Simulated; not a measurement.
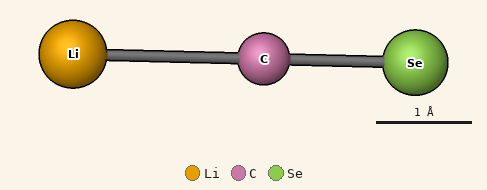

Figure 1. The structure (ball-and-stick view, seen at a tilt). Sticks mark near contacts. Bond lengths as drawn: C–Li 2.06 Å and C–Se 1.64 Å.

**Run report: CLiSe (charge +1), single-point calculation**

- system: CLiSe, charge +1
- method: RKS PBE-D4/def2-TZVPP

The geometry is a minimum found at another level. The geometry comes from this level: PBE0-D4/def2-TZVP.

**The input**
```yaml
crystal:
  periodic: [false, false, false]
  atoms:
    - {symbol: Li, position_ang: [0.006480, -1.685996, -0.916565]}
    - {symbol: C, position_ang: [-0.000479, 0.123976, 0.067410]}
    - {symbol: Se, position_ang: [-0.006002, 1.562020, 0.849155]}
basis:
  gaussian: {orbitals: def2-TZVPP}
total_charge: 1
hamiltonian: {xc: pbe, dispersion: d4}
```

Machine: 2 threads of Intel Xeon, 15 GiB of memory available, shared host.

Run as:
```bash
dft run in.yaml --threads 2 --pin off --events-out ev --progress --plain --max-ram 4352MiB
```

**The program's output**
```
Functional definition: PBE
  name "PBE"
  cite "Perdew, Burke & Ernzerhof, Phys. Rev. Lett. 77, 3865 (1996) doi:10.1103/PhysRevLett.77.3865"
  parent pbe
  parameter kappa = 0.804
  parameter beta = 0.06672455060314922
  exchange = pbe_x(kappa = kappa, mu = beta*pi^2/3)
  correlation = pbe_c(beta = beta)
712 factors; their error is unknown
mean field evaluation 1: about -66543.2542 eV, gradient 1.1e2 eV
mean field evaluation 2: about -66421.8271 eV, gradient 1.6e2 eV
mean field evaluation 4: about -66571.3459 eV, gradient 2.1e1 eV
mean field evaluation 8: about -66572.1446 eV, gradient 4.5e-1 eV
mean field evaluation 16: about -66572.1173 eV, gradient 2.9e-5 eV
mean field -66572.11725807 eV, -2446.4801850323 hartree, gradient 2.9e-5 eV, S^2 0.000000; 0 other end points of the search recorded, 0 dependent functions left out
reference -66572.11729049 eV, -2446.4801862239 hartree; 21, 21 occupied and 77, 77 virtual orbitals, 712 factors
Total energy: -66572.16032826 eV, -2446.4817678327 hartree
```

**Summary**

```json
{"quantity": "outcome", "value": "converged"}
{"quantity": "total energy", "value": "−66572.1603 eV"}
{"quantity": "mean-field energy", "value": "−66572.1173 eV"}
{"quantity": "dispersion energy", "value": "−0.0430 eV"}
{"quantity": "SCF solution under orbital rotations", "value": "stable"}
{"quantity": "peak memory", "value": "0.12 GiB"}
```

The PBE-D4/def2-TZVPP run behind this (3 atoms in its input) took 0.4 s of wall time on 2 threads of Intel Xeon 6975P-C. The machine was shared, so the time is rough. The program was a development build.
